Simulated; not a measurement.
# EPR of an interstitial H atom in MgSe, from first principles

Density-functional theory (PBE) gave the hyperfine couplings of this centre in MgSe (spin 1/2), and a spin Hamiltonian with them the powder spectrum at 9.3 GHz, with a chosen line width of 0.22 mT. Nothing here is fitted to an experiment.

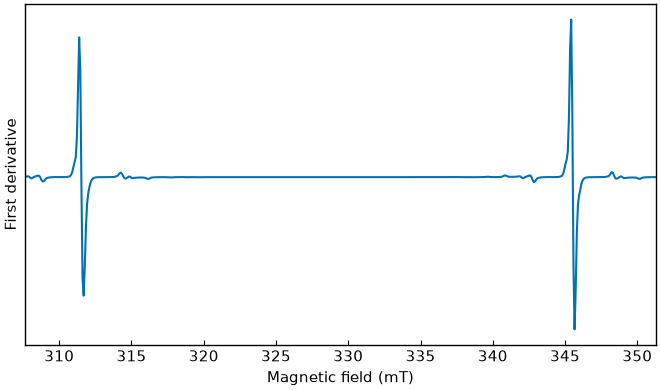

| nucleus | number | distance (Å) | abundance (%) | A_iso (MHz) | principal values (MHz) |
| --- | --- | --- | --- | --- | --- |
| ¹H | 1 | 0.00 | 99.99 | 957.3 | 955.5, 958.2, 958.2 |
| ⁷⁷Se | 1 | 2.36 | 7.63 | 243.1 | 194.2, 194.2, 340.8 |
| ⁷⁷Se | 3 | 2.45 | 7.63 | 191.7 | 156.1, 156.3, 262.8 |
| ²⁵Mg | 1 | 2.40 | 10 | −5.1 | −5.4, −4.9, −4.9 |
| ²⁵Mg | 3 | 2.30 | 10 | −3.7 | −4.1, −3.5, −3.5 |

The strongest coupling in the table to an abundant isotope is that of the ¹H nucleus: 957 MHz or 33.9 mT. By itself it splits the signal into 2 lines. Without any nuclei the signal would lie at 329.4 mT (g = 2.0171). The g shifts come from orbital moments inside spheres around the atoms. The cell has 17 atoms, which puts neighbouring centres 7.7 Å apart. That is far more crowded than in a dilute crystal. Atoms that lie as near to a neighbouring centre as to this one are left out.

Unless a measurement is named, the values are calculated.

Wall times in the study that this comes from, which may hold more runs than are used here (Mg8HSe8, 17 atoms, k-mesh 2×2×2), on shared hosts:

| program | run | level | cutoff | hardware | wall time |
| --- | --- | --- | --- | --- | --- |
| unnamed code | relaxation of atoms | PBE, spin-polarised | 420 eV | 4 threads of Arm Neoverse V1 | 18 s |
| unnamed code | SCF | PBE, spin-polarised | 420 eV | 4 threads of Arm Neoverse V1 | 11 s |
